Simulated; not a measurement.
# C2H8InN: one molecule under many settings

How do the results and run time of C2H8InN respond when the settings are drawn wide?

Method: the settings change from run to run; program: unnamed code, Gaussian basis.

### Step 1. The relaxed structure

The structure was relaxed beforehand with PBE0-D4 in a triple-zeta def2 set. In takes a core potential in def2 sets; no spin-orbit term is included.

SMILES `[CH3][In]([CH3])[NH2]`, 12 atoms, charge 0, spin multiplicity 1.

Atoms are counted from 1 here; the program's logs count them from 0.

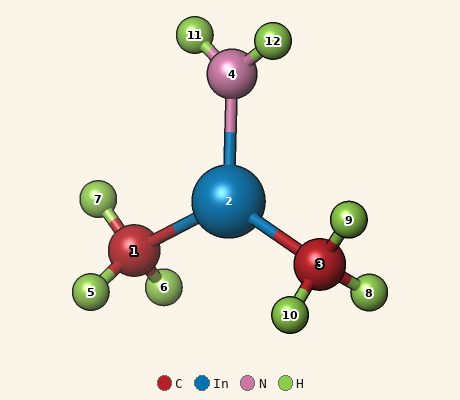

The geometry (carbon red, indium blue, nitrogen pink, hydrogen green); atoms are numbered from 1 in the order of the file.

### Step 2. B3LYP5/def2-TZVPD

Options: relativity set to scalar, high accuracy.

Contents of in.yaml:

```yaml
crystal:
  periodic: [false, false, false]
  atoms:
    - {symbol: C, position_ang: [-0.704033, 1.760444, -0.949170]}
    - {symbol: In, position_ang: [-0.031450, -0.059439, -0.025761]}
    - {symbol: C, position_ang: [1.487008, -0.418690, 1.451512]}
    - {symbol: N, position_ang: [-0.992737, -1.721265, -0.656250]}
    - {symbol: H, position_ang: [0.123739, 2.259036, -1.456439]}
    - {symbol: H, position_ang: [-1.098214, 2.445431, -0.196321]}
    - {symbol: H, position_ang: [-1.487741, 1.549569, -1.677260]}
    - {symbol: H, position_ang: [1.159572, -0.044714, 2.423737]}
    - {symbol: H, position_ang: [1.685484, -1.487425, 1.538565]}
    - {symbol: H, position_ang: [2.413291, 0.094175, 1.188068]}
    - {symbol: H, position_ang: [-1.744480, -1.726597, -1.325503]}
    - {symbol: H, position_ang: [-0.810439, -2.650525, -0.315179]}
basis:
  gaussian: {orbitals: def2-TZVPD}
hamiltonian: {xc: {name: B3LYP5}, pseudopotentials: {relativity: scalar}}
accuracy: high
```

Run with:

```sh
> dft run in.yaml --threads 4 --pin off --events-out ev --progress --plain --max-ram 10444MiB
```

Output:

```text
Functional definition: B3LYP5
  name "B3LYP5"
  cite "Stephens, Devlin, Chabalowski & Frisch, J. Phys. Chem. 98, 11623 (1994) doi:10.1021/j100096a001"
  cite "Becke, Phys. Rev. A 38, 3098 (1988) doi:10.1103/PhysRevA.38.3098"
  cite "Lee, Yang & Parr, Phys. Rev. B 37, 785 (1988) doi:10.1103/PhysRevB.37.785"
  cite "Vosko, Wilk & Nusair, Can. J. Phys. 58, 1200 (1980) doi:10.1139/p80-159"
  parameter a0 = 0.2
  parameter ax = 0.72
  parameter ac = 0.81
  exchange = (1 - a0 - ax)*slater_x + ax*b88_x + a0*exact_x
  correlation = (1 - ac)*vwn5_c + ac*lyp_c
4221 factors; integrals over basis functions are off by at most 4.9e-9 eV
mean field evaluation 1: about -8846.3957 eV, gradient 1.0e2 eV
mean field evaluation 2: about -8804.2447 eV, gradient 1.5e2 eV
mean field evaluation 4: about -8868.5026 eV, gradient 1.2e1 eV
mean field evaluation 8: about -8868.8896 eV, gradient 8.1e-1 eV
mean field evaluation 16: about -8868.8909 eV, gradient 2.1e-4 eV
mean field -8868.89085868 eV, -325.9257275062 hartree, gradient 7.1e-8 eV, S^2 0.000000; 0 other end points of the search recorded, 0 dependent functions left out
reference -8868.89091103 eV, -325.9257294301 hartree; 24, 24 occupied and 215, 215 virtual orbitals, 4221 factors
Total energy: -8868.89091103 eV, -325.9257294301 hartree
Relativity: scalar
```

It took 8.5 s on 4 threads of Intel Xeon 6975P-C, shared host; peak memory 1.8 GiB.

### Step 3. LC-wPBE/def2-SVP

Options: the search for lower states set to light.

Changes to in.yaml since step 2:

```diff
@@ -16,4 +16,4 @@
 basis:
-  gaussian: {orbitals: def2-TZVPD}
-hamiltonian: {xc: {name: B3LYP5}, pseudopotentials: {relativity: scalar}}
-accuracy: high
+  gaussian: {orbitals: def2-SVP}
+hamiltonian: {xc: {name: LC-wPBE}}
+scf: {lower_state_search: light}
```

Same command.

Output:

```text
Functional definition: LC-wPBE
  name "LC-wPBE"
  cite "Vydrov & Scuseria, J. Chem. Phys. 125, 234109 (2006) doi:10.1063/1.2409292"
  cite "Heyd & Scuseria, J. Chem. Phys. 120, 7274 (2004) doi:10.1063/1.1668634"
  cite "Ernzerhof & Perdew, J. Chem. Phys. 109, 3313 (1998) doi:10.1063/1.476928"
  cite "Perdew, Burke & Ernzerhof, Phys. Rev. Lett. 77, 3865 (1996) doi:10.1103/PhysRevLett.77.3865"
  parent pbe
  parameter omega = 0.4/bohr
  exchange = pbe_x_sr(omega) + exact_x_lr(omega)
  correlation = pbe_c
1268 factors; their error is unknown
420 factors; integrals over basis functions are off by at most 1.4e-5 eV
mean field evaluation 1: about -8856.6611 eV, gradient 5.8e1 eV
mean field evaluation 2: about -8858.1926 eV, gradient 5.3e1 eV
mean field evaluation 4: about -8864.2335 eV, gradient 1.8e0 eV
mean field evaluation 8: about -8864.2502 eV, gradient 8.1e-2 eV
mean field evaluation 16: about -8864.2123 eV, gradient 2.8e-5 eV
mean field -8864.21231350 eV, -325.7537941424 hartree, gradient 2.8e-5 eV, S^2 0.000000; 0 other end points of the search recorded, 0 dependent functions left out
reference -8864.21231351 eV, -325.7537941427 hartree; 24, 24 occupied and 84, 84 virtual orbitals, 1268 factors
Total energy: -8864.21231351 eV, -325.7537941427 hartree
```

Run time: 0.7 s. Hardware: 4 threads of Intel Xeon 6975P-C, shared host.

### Step 4. wB97/def2-mTZVPP

Set apart from the defaults: high accuracy.

Changes to in.yaml since step 3:

```diff
@@ -16,4 +16,4 @@
 basis:
-  gaussian: {orbitals: def2-SVP}
-hamiltonian: {xc: {name: LC-wPBE}}
-scf: {lower_state_search: light}
+  gaussian: {orbitals: def2-mTZVPP}
+hamiltonian: {xc: {name: wB97}}
+accuracy: high
```

The command is unchanged.

Output:

```text
Functional definition: wB97
  name "wB97"
  cite "Chai & Head-Gordon, J. Chem. Phys. 128, 084106 (2008) doi:10.1063/1.2834918"
  cite "Becke, J. Chem. Phys. 107, 8554 (1997) doi:10.1063/1.475007"
  parameter omega = 0.4/bohr
  parameter cx1 = 1.13116
  parameter cx2 = -2.74915
  parameter cx3 = 12.0900
  parameter cx4 = -5.71642
  parameter css1 = -2.55352
  parameter css2 = 11.8926
  parameter css3 = -26.9452
  parameter css4 = 17.0927
  parameter cos1 = 3.99051
  parameter cos2 = -17.0066
  parameter cos3 = 1.07292
  parameter cos4 = 8.88211
  # The coefficients of nought are those of the uniform gas.
  exchange = spin_sum(e_x_unif_sr(omega)*poly(b97_u_x, 1, cx1, cx2, cx3, cx4)) + exact_x_lr(omega)
  correlation = spin_sum(e_c_pw_same_spin*poly(b97_u_same, 1, css1, css2, css3, css4))
      + integral(e_c_pw_opposite_spin*poly(b97_u_opposite, 1, cos1, cos2, cos3, cos4))
3116 factors; integrals over basis functions are off by at most 4.6e-8 eV
773 factors; integrals over basis functions are off by at most 1.9e-9 eV
mean field evaluation 1: about -8862.7635 eV, gradient 6.0e1 eV
mean field evaluation 2: about -8863.7825 eV, gradient 5.6e1 eV
mean field evaluation 4: about -8870.0345 eV, gradient 1.9e0 eV
mean field evaluation 8: about -8870.0412 eV, gradient 1.6e-1 eV
mean field evaluation 16: about -8870.0412 eV, gradient 4.9e-5 eV
mean field -8870.04124304 eV, -325.9680033519 hartree, gradient 1.6e-8 eV, S^2 0.000000; 0 other end points of the search recorded, 0 dependent functions left out
reference -8870.04124129 eV, -325.9680032876 hartree; 24, 24 occupied and 114, 114 virtual orbitals, 3116 factors
Total energy: -8870.04124129 eV, -325.9680032876 hartree
```

Run time: 8 s. Hardware: 4 threads of Intel Xeon 6975P-C, shared host; peak memory 0.91 GiB.

### Step 5. rPW86-PBE/def2-SVP

Changes to in.yaml since step 4:

```diff
@@ -16,4 +16,4 @@
 basis:
-  gaussian: {orbitals: def2-mTZVPP}
-hamiltonian: {xc: {name: wB97}}
-accuracy: high
+  gaussian: {orbitals: def2-SVP}
+hamiltonian: {xc: {name: rPW86-PBE}}
+output: {forces: true}
```

The command is unchanged.

Output:

```text
Functional definition: rPW86-PBE
  name "rPW86-PBE"
  cite "Murray, Lee & Langreth, J. Chem. Theory Comput. 5, 2754 (2009) doi:10.1021/ct900365q"
  cite "Perdew, Burke & Ernzerhof, Phys. Rev. Lett. 77, 3865 (1996) doi:10.1103/PhysRevLett.77.3865"
  parent pbe
  exchange = rpw86_x
  correlation = pbe_c
1268 factors; their error is unknown
mean field evaluation 1: about -8853.2605 eV, gradient 1.0e2 eV
mean field evaluation 2: about -8780.1878 eV, gradient 1.7e2 eV
mean field evaluation 4: about -8878.4938 eV, gradient 1.5e1 eV
mean field evaluation 8: about -8879.1444 eV, gradient 3.0e-1 eV
mean field evaluation 16: about -8879.1072 eV, gradient 2.8e-4 eV
mean field -8879.10722360 eV, -326.3011719922 hartree, gradient 2.4e-5 eV, S^2 0.000000; 0 other end points of the search recorded, 0 dependent functions left out
the calculation of the forces begins
reference -8879.10734925 eV, -326.3011766099 hartree; 24, 24 occupied and 84, 84 virtual orbitals, 1268 factors
Total energy: -8879.10734925 eV, -326.3011766099 hartree
Atom 0 at    -0.704033     1.760444    -0.949170 Å, force    -0.044924     0.072712    -0.054539 eV/Å
Atom 1 at    -0.031450    -0.059439    -0.025761 Å, force     0.148664     0.266245     0.104793 eV/Å
Atom 2 at     1.487008    -0.418690     1.451512 Å, force     0.069998    -0.039854     0.069051 eV/Å
Atom 3 at    -0.992737    -1.721265    -0.656250 Å, force     0.030783     0.023021    -0.005339 eV/Å
Atom 4 at     0.123739     2.259036    -1.456439 Å, force     0.377788     0.213753    -0.228400 eV/Å
Atom 5 at    -1.098214     2.445431    -0.196321 Å, force    -0.177425     0.298514     0.345648 eV/Å
Atom 6 at    -1.487741     1.549569    -1.677260 Å, force    -0.359005    -0.086528    -0.335349 eV/Å
Atom 7 at     1.159572    -0.044714     2.423737 Å, force    -0.156506     0.170340     0.426336 eV/Å
Atom 8 at     1.685484    -1.487425     1.538565 Å, force     0.098053    -0.482738     0.045623 eV/Å
Atom 9 at     2.413291     0.094175     1.188068 Å, force     0.412948     0.228337    -0.128957 eV/Å
Atom 10 at    -1.744480    -1.726597    -1.325503 Å, force    -0.501849    -0.034313    -0.443822 eV/Å
Atom 11 at    -0.810439    -2.650525    -0.315179 Å, force     0.101476    -0.629488     0.204955 eV/Å
Dipole moment:    -0.027916    -0.032477    -0.003070 e Å
```

Wall time 1.4 s (4 threads of Intel Xeon 6975P-C, shared host).

Largest force 0.671 eV/Å, dipole 0.21 D.

### Step 6. PBE/def2-SVPD

This run has D3(BJ) with three-body dispersion.

Changes to in.yaml since step 5:

```diff
@@ -16,4 +16,4 @@
 basis:
-  gaussian: {orbitals: def2-SVP}
-hamiltonian: {xc: {name: rPW86-PBE}}
+  gaussian: {orbitals: def2-SVPD}
+hamiltonian: {xc: {name: PBE}, dispersion: d3bjatm}
 output: {forces: true}
```

The command is unchanged.

Output:

```text
Functional definition: PBE
  name "PBE"
  cite "Perdew, Burke & Ernzerhof, Phys. Rev. Lett. 77, 3865 (1996) doi:10.1103/PhysRevLett.77.3865"
  parent pbe
  parameter kappa = 0.804
  parameter beta = 0.06672455060314922
  exchange = pbe_x(kappa = kappa, mu = beta*pi^2/3)
  correlation = pbe_c(beta = beta)
1378 factors; their error is unknown
mean field evaluation 1: about -8836.7741 eV, gradient 1.0e2 eV
mean field evaluation 2: about -8767.6180 eV, gradient 1.7e2 eV
mean field evaluation 4: about -8860.1748 eV, gradient 1.6e1 eV
mean field evaluation 8: about -8860.8055 eV, gradient 2.5e-1 eV
mean field evaluation 16: about -8860.7576 eV, gradient 2.7e-4 eV
mean field -8860.75756885 eV, -325.6268346182 hartree, gradient 5.7e-5 eV, S^2 0.000000; 0 other end points of the search recorded, 0 dependent functions left out
the calculation of the forces begins
reference -8860.75763316 eV, -325.6268369814 hartree; 24, 24 occupied and 132, 132 virtual orbitals, 1378 factors
Total energy: -8860.95548015 eV, -325.6341077243 hartree
Atom 0 at    -0.704033     1.760444    -0.949170 Å, force     0.055170    -0.200017     0.084871 eV/Å
Atom 1 at    -0.031450    -0.059439    -0.025761 Å, force     0.207998     0.356094     0.132117 eV/Å
Atom 2 at     1.487008    -0.418690     1.451512 Å, force    -0.158126     0.016408    -0.150651 eV/Å
Atom 3 at    -0.992737    -1.721265    -0.656250 Å, force    -0.010414    -0.026079    -0.011909 eV/Å
Atom 4 at     0.123739     2.259036    -1.456439 Å, force     0.392489     0.238073    -0.237357 eV/Å
Atom 5 at    -1.098214     2.445431    -0.196321 Å, force    -0.182632     0.324634     0.356306 eV/Å
Atom 6 at    -1.487741     1.549569    -1.677260 Å, force    -0.372814    -0.096635    -0.346741 eV/Å
Atom 7 at     1.159572    -0.044714     2.423737 Å, force    -0.150580     0.178923     0.452460 eV/Å
Atom 8 at     1.685484    -1.487425     1.538565 Å, force     0.096071    -0.503481     0.043667 eV/Å
Atom 9 at     2.413291     0.094175     1.188068 Å, force     0.436820     0.243881    -0.125071 eV/Å
Atom 10 at    -1.744480    -1.726597    -1.325503 Å, force    -0.433946     0.008087    -0.398899 eV/Å
Atom 11 at    -0.810439    -2.650525    -0.315179 Å, force     0.119964    -0.539888     0.201207 eV/Å
Dipole moment:     0.019811     0.046717     0.024866 e Å
```

Wall time 0.95 s (4 threads of Intel Xeon 6975P-C, shared host).

Largest force 0.589 eV/Å, dipole 0.27 D.

[end of part 1 of 2]
